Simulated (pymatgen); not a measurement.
# X-ray and neutron powder patterns of KCaCl₃

KCaCl₃ (space group R3̄, No. 148), with a = 7.234 Å and c = 20.565 Å (computed by DFT). The two patterns below are simulations from the same structure, for X-rays of 1 Å and neutrons of 1 Å (without magnetic scattering). The axis d doesn’t depend on the wavelength, so lines of the same planes stand at the same place.

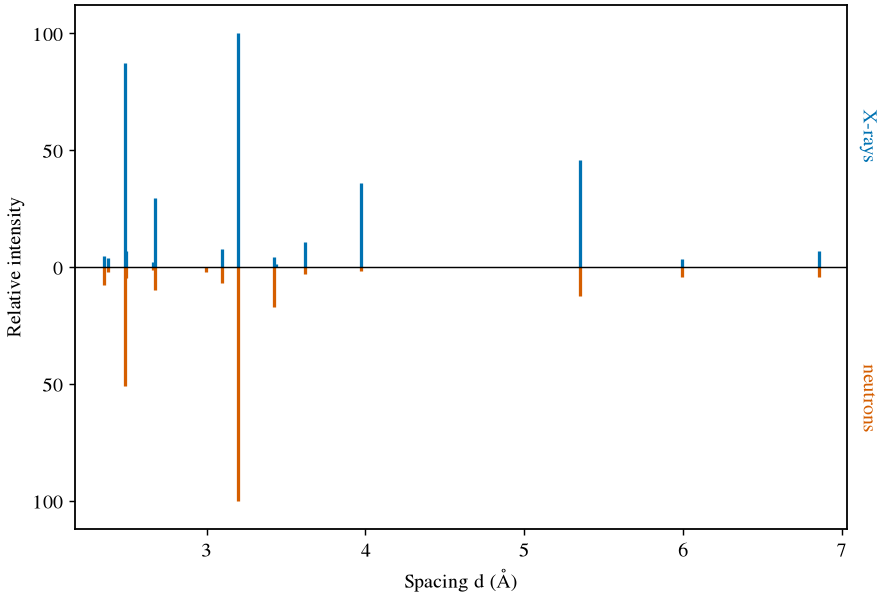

(113), at d = 3.199 Å, is the strongest line with both in the range shown. (21̄6) goes from 87 % with X-rays to 51 % with neutrons. X-rays scatter from electrons, so Ca with 20 of them outweighs Cl with 17, and the atoms' scattering falls off towards small d. Neutrons scatter from nuclei, without such a fall-off, and with scattering lengths that have nothing to do with the number of electrons: 4.7 fm for Ca, 3.7 fm for K and 9.6 fm for Cl. The X-ray pattern was computed with B factors of 1.2 to 1.6 Å², the neutron pattern with the atoms at rest. Both patterns are scaled to their strongest line in the range shown; lines under about 1 % are missing. The structure is taken as given: this run doesn't tell whether it is the form that the compound takes at room conditions.

What the underlying runs cost (pymatgen, KCaCl3), all on 1 thread of Arm Neoverse V1, shared host:

| run | wall time |
| --- | --- |
| X-ray powder pattern | 1.5 s |
| neutron powder pattern | 1.5 s |
